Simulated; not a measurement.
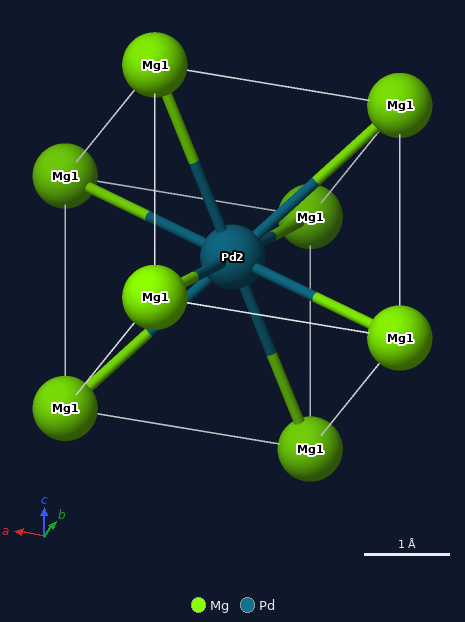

*The structure as given in the input (ball-and-stick view of the cell of the calculation, seen at an oblique angle; atoms are numbered from 1 in the order of the input). An atom can appear more than once, as a periodic image.*

Near neighbours in the periodic cell (some may lie outside the picture): Mg has 8 Pd at 2.67 Å; Pd has 8 Mg at 2.67 Å.

# Phonon calculation of MgPd

- system: MgPd (Pm-3m, 2 atoms in the cell)
- method: DFT LDA, scalar-relativistic, plane waves, PAW, no spin polarisation

The structure derives from an entry of the Crystallography Open Database. It belongs to a series of runs on one base structure; here: phonons at volume × 0.98. Figures and captions count atoms from 1; the log counts them from 0 in places.

### Input file
```yaml
crystal:
  lattice:
    - [3.0822325223, 0.0, 0.0]
    - [0.0, 3.0822325223, 0.0]
    - [0.0, 0.0, 3.0822325223]
  atoms:
    - { symbol: Mg, position: [0.0, 0.0, 0.0] }
    - { symbol: Pd, position: [0.5, 0.5, 0.5] }
basis:
  ecutwfc: 420
kpoints:
  mp_grid: { grid: [14, 14, 14] }
hamiltonian:
  xc: lda
scf:
  occupations: { method: fermi_dirac, width: 0.15 }
output:
  eigenvalues: true
phonons:
  method: dfpt
  eigenvectors: true
```

Run on 1 thread of Arm Neoverse V2, 24 GiB of memory available, shared host.

Run as:
```bash
dft run input.yaml --threads 1 --pin off --max-ram 3072MiB --backend cpu --events-out ev --progress --plain --runs-dir out
```

### Log
```
Engine: dft, aarch64-unknown-linux-gnu
Pseudopotentials: kind: paw
Pseudopotential: Mg, paw, valence charge 10, recommended cutoff 420 eV (normal), Mg.paw
Pseudopotential: Pd, paw, valence charge 18, recommended cutoff 420 eV (normal), Pd.paw
Functional definition: SPW92
  exchange = slater_x
  correlation = pw_c
Crystal: 2 atoms, lattice volume = 29.282 Å³
Basis set: ecut = 420 eV, 587 PW (Γ), exchange–correlation on 48×48×48 points (8 copies of the dense FFT grid, shifted against one another)
Bands: 18, of which v1, the nominal top of the filled ones, is band 14 counted from 1 (13 counted from 0)
Symmetry: 48 space group operations
k-points: 288 of 2744 (irreducible under 8 space group operations, time reversal used)
Non-local potential: Mg, projectors of the file, l = 0: 3, l = 1: 2, l = 2: 1
Non-local potential: Pd, projectors of the file, l = 0: 2, l = 1: 2, l = 2: 2, l = 3: 1
PAW form: soft (Blöchl's): semilocal exchange-correlation on the pseudo side does not see the compensation charge
PAW frozen core: Mg, regenerated for the run's functional, and the local potential with it (the file was generated under x = pbe(κ = 0.804, μ = 0.2195149727645171), c = pbe(β = 0.06672455060314922))
PAW frozen core: Pd, regenerated for the run's functional, and the local potential with it (the file was generated under x = pbe(κ = 0.804, μ = 0.2195149727645171), c = pbe(β = 0.06672455060314922))
PAW one-centre angular grid: Mg, 110 points (default); XC on 64 Gauss nodes
PAW one-centre angular grid: Pd, 590 points (default); XC on 64 Gauss nodes
Initial density: superposition of atomic densities (neutral atoms: chi_scale 0, normalization atom), corrected by the library's trained network
Initial wavefunctions: pseudopotential atomic-orbital guess
Functional: x = slater, c = lda
SCF iter   1: F=—  HF=-8747.689600 eV  |F-HF|=—  |Δ(HF+E_count)|=         —  Δρ=1.17e-2  dr2=3.21e-2  ethr=1.77e-3  ⟨swp⟩=5.0  Hψ=24005  notcnv=0
preconditioner: auto → none  [metal: Δε(μ)=0.069 eV  Ē_g=9.760 eV  σ=0.150 eV  W_gap=0.11  n_scr=6 (ndim 8)  ℏωp=23.8 eV  f_vac=0.000  D(μ)=0.70/eV (n_scr^D=6)  sad-step TF]
SCF iter   2: F=—  HF=-8747.680825 eV  |F-HF|=—  |Δ(HF+E_count)|=   8.77e-3  Δρ=5.68e-3  dr2=9.01e-3  ethr=1.15e-4  ⟨swp⟩=1.3  Hψ=8321  notcnv=0
SCF iter   3: F=—  HF=-8747.678581 eV  |F-HF|=—  |Δ(HF+E_count)|=   2.24e-3  Δρ=6.74e-4  dr2=4.24e-5  ethr=3.22e-5  ⟨swp⟩=2.4  Hψ=7319  notcnv=0
SCF iter   4: F=—  HF=-8747.678570 eV  |F-HF|=—  |Δ(HF+E_count)|=   1.06e-5  Δρ=1.77e-4  dr2=8.37e-6  ethr=1.51e-7  ⟨swp⟩=2.0  Hψ=9099  notcnv=0
SCF iter   5: F=—  HF=-8747.678568 eV  |F-HF|=—  |Δ(HF+E_count)|=   2.13e-6  Δρ=2.60e-5  dr2=8.87e-8  ethr=2.99e-8  ⟨swp⟩=2.0  Hψ=6363  notcnv=0
SCF iter   6: F=—  HF=-8747.678569 eV  |F-HF|=—  |Δ(HF+E_count)|=   4.90e-7  Δρ=1.45e-6  dr2=3.41e-10  ethr=3.17e-10  ⟨swp⟩=2.5  Hψ=8128  notcnv=0
SCF iter   7: F=-8747.678569 eV  HF=-8747.678569 eV  |F-HF|=0.00e0  |Δ(HF+E_count)|=  1.64e-11  Δρ=8.86e-8  dr2=7.75e-13  ethr=1.00e-12  ⟨swp⟩=6.0  Hψ=23006  notcnv=0
SCF 1 converged in 7 iterations: F = -8747.678569 eV  dr2 = 7.75e-13
  greatest PAW one-centre occupation: 1.000 electrons in one spin orbital (limit 2), on the Mg atom at site 0 (counted from 0), in its partial waves of l = 1
DFPT response loops at Γ: preconditioner auto → Kerker (q_TF=auto, 2.708 Å⁻¹) (partly filled bands, converged f_vac=0.000); β = 1.00, the filter's whole step (`scf.mixing.beta` (0.50) is not read by the response loops under this deck's `scf.mixing.preconditioner`; to damp them name `kerker` or `kerker_dos`, under which they read `scf.mixing.beta`, and type it under 1.00, their step now; both keys bind the ground state too); Broyden in place of MSR1
SCF converged after 7 iterations
Free energy (F): -8747.678569 eV
Harris-Foulkes:  -8747.678569 eV  (|F-HF|=0.00e0)
Internal energy: -8747.627639 eV  (E = F + TS)
E sigma→0 (E₀):  -8747.653104 eV
Entropy (-TS):   -0.050930 eV (-25.465 meV/atom)
Fermi energy:    14.764051 eV
--- Per-component energies (eV) ---
  E_band       = -497.138708
  E_kinetic    = 594.600140
  E_local      = -3370.678636  (includes V_loc(G=0)·N_el)
  E_nonlocal   = 318.622936
  E_hartree    = 1286.095376
  E_xc         = -198.683828
  E_vxc        = -251.665593  (∫ρ·V_xc dr)
  E_paw        = -3893.909792  (= ΣΔE_a)
  E_vpaw       = -360.208517  (= ΣTr[D̂ρ^β])
  E_aug_tail   = 0.000186  (compensation charges beyond the density's cutoff)
  E_ewald      = -3484.505234
  E_core_change = 0.831213  (= ΣΔE_core)
  E_smearing   = -0.050930  (= −TS)
  E_closure    = -0.000000  (closes the sum)
  Σ components = -8747.678569   (vs F -8747.678569, Δ=0.00e0)
--- Band table (eV; the first three rows and the last of 288) ---
  k-point 0: bands = ["-69.7638", "-59.4744", "-35.5390", "-35.5390", "-35.5390", "-26.8943", "-26.8943", "-26.8943", "6.6320", "10.2645", "10.2645", "12.5199", "12.5199", "12.5199", "22.0180", "22.0180", "22.0180", "24.9635"]
  k-point 1: bands = ["-69.7636", "-59.4743", "-35.5422", "-35.5387", "-35.5387", "-26.8958", "-26.8943", "-26.8943", "6.7224", "10.2833", "10.3057", "12.4711", "12.4711", "12.5255", "21.2558", "22.1420", "22.1420", "24.8809"]
  k-point 2: bands = ["-69.7631", "-59.4741", "-35.5511", "-35.5379", "-35.5379", "-26.9001", "-26.8942", "-26.8942", "6.9882", "10.3368", "10.4229", "12.3386", "12.3386", "12.5413", "19.8294", "22.4973", "22.4973", "24.6498"]
  k-point 287: bands = ["-69.7524", "-59.4691", "-35.5910", "-35.5910", "-35.5910", "-26.9191", "-26.9191", "-26.9191", "10.1229", "10.1229", "10.1229", "13.3552", "13.3552", "18.1630", "18.1630", "18.1630", "21.4064", "22.3427"]
--- Phonons (Γ-DFPT): 2 representative perturbations + reference, on 288 of 2744 k-points (Σ response iterations 7) ---
  k mesh reduced under 8 symmetry operations, with k and −k counted as one. Each operation leaves every solved perturbation unchanged. A smaller set is not used because it would not reduce the number of displacements times k-points to solve
  ASR residual: 2.777e-4 → 0.000e0 eV/Å²; symmetrization residual: 1.243e-6 eV/Å²
  ASR residual per site (eV/Å²): 3.06e-6 2.78e-4
  Γ frequencies (cm⁻¹): 0.00 0.00 0.00 265.87 265.87 265.87
  non-analytic LO–TO correction: not included (Born effective charges unavailable; polar crystals: no LO–TO splitting at Γ)
```

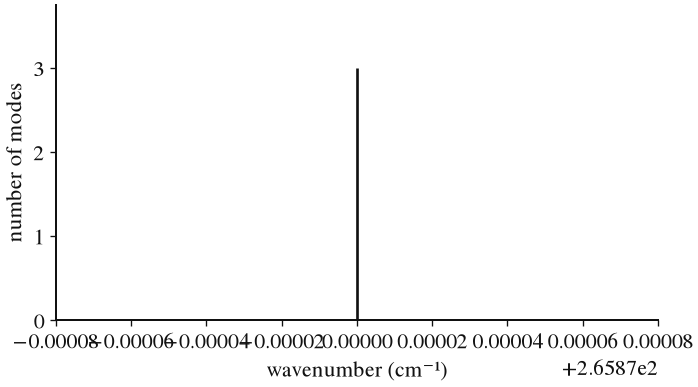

*Optical phonons at the zone centre (no LO–TO term); neighbouring modes closer than 3 cm⁻¹ are counted in one stick.*

3 modes from 266 to 266 cm⁻¹, none imaginary.

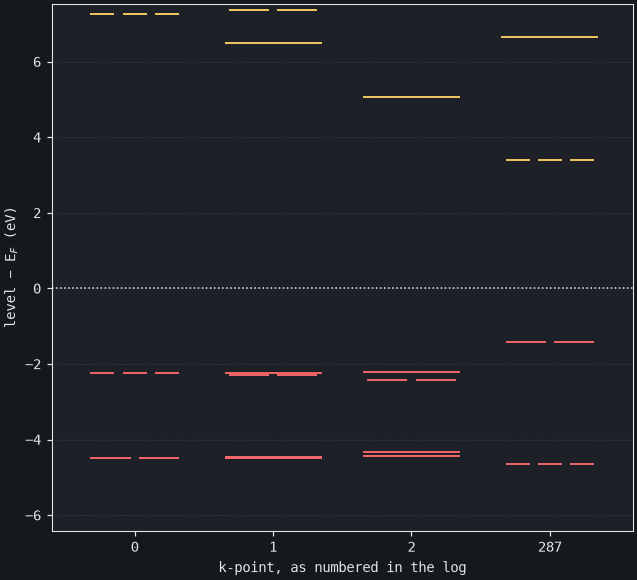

*Kohn–Sham levels near the Fermi level (dotted) at the few k-points that the log prints; levels within 0.02 eV of each other stand side by side.*

The system is metallic on the full mesh.

### Results in brief

| quantity | value |
| --- | --- |
| outcome | converged |
| space group (tolerance 0.01 Å) | Pm-3m (221) |
| electrons treated | 28 |
| free energy | −8747.6786 eV |
| Fermi energy | 14.764 eV |
| gap on the k-point mesh | none (metallic) |
| wall time | 31 s |
| peak memory | 0.64 GiB |

### Remarks

Results for this metal are sensitive to the k-point mesh.
